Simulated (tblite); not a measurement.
System: GePt, space group Pnma (No. 62).

The given structure:
```xyz
8
Lattice="5.7190 0.0000 0.0000 0.0000 3.6970 0.0000 0.0000 0.0000 6.0840" Properties=species:S:1:pos:R:3 pbc="T T T"
Pt    0.0029    2.7728    4.9232
Pt    5.7161    0.9243    1.1608
Pt    2.8566    0.9243    1.8812
Pt    2.8624    2.7728    4.2028
Ge    4.6610    2.7728    2.4944
Ge    1.0580    0.9243    3.5896
Ge    3.9175    0.9243    5.5364
Ge    1.8015    2.7728    0.5476
```

Calculation (tblite 0.8.0): tight-binding or semiempirical theory, no spin polarisation; energies at scaled volumes of the given cell, shape and fractions fixed, counted from the fit's minimum, third-order Birch-Murnaghan fit. Level: GFN1-xTB.

```json
{"setting": "k mesh", "value": "1×1×1"}
{"setting": "occupations", "value": "Fermi–Dirac"}
{"setting": "smearing width", "value": "0.05 eV"}
{"setting": "potentials", "value": "the method's own minimal valence basis"}
{"setting": "program settings", "value": "supercell 2,3,1, atoms in supercell 48"}
```

What does the calculation give for the energy against volume? The volume takes the values 15.11, 15.44, 15.76, 16.08, 16.40, 16.72, 17.04 Å³/atom.

A third-order Birch–Murnaghan fit gives V0 = 16.07 Å³/atom, B0 = 123 GPa and B′ = 3.8. The energy is 23.85 meV/atom at volume 15.11 Å³/atom and 20.83 meV/atom at 17.04 Å³/atom; the lowest computed point is at volume 16.08 Å³/atom (0.00 meV/atom), and no other minimum shows.

```tsv
volume (Å³/atom)	energy (meV/atom)
15.11	23.85
15.44	10.12
15.76	2.33
16.08	0.00
16.40	2.60
16.72	9.70
17.04	20.83
```

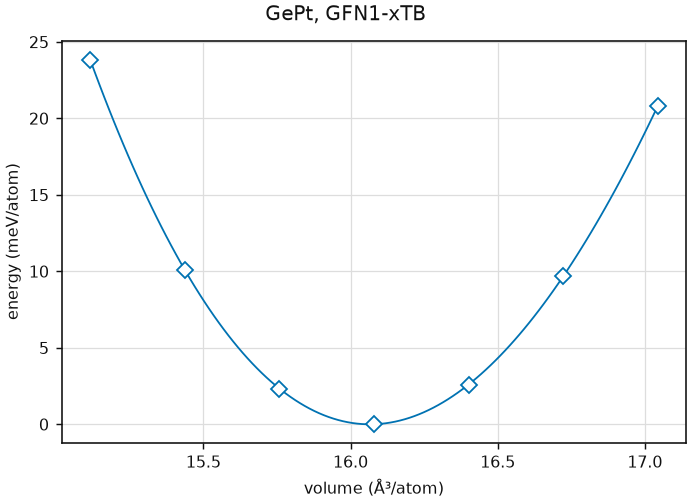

Limits of the calculation: gamma point supercell; settings unsound, not the property of this crystal; spin-orbit coupling left out, heavy elements; shape and atomic fractions are frozen while scaling, which makes layered, chain and framework solids too stiff.

Cost: the tblite run behind this needed 32 s (wall time) on one thread of Arm Neoverse V1. The host was shared with other jobs.
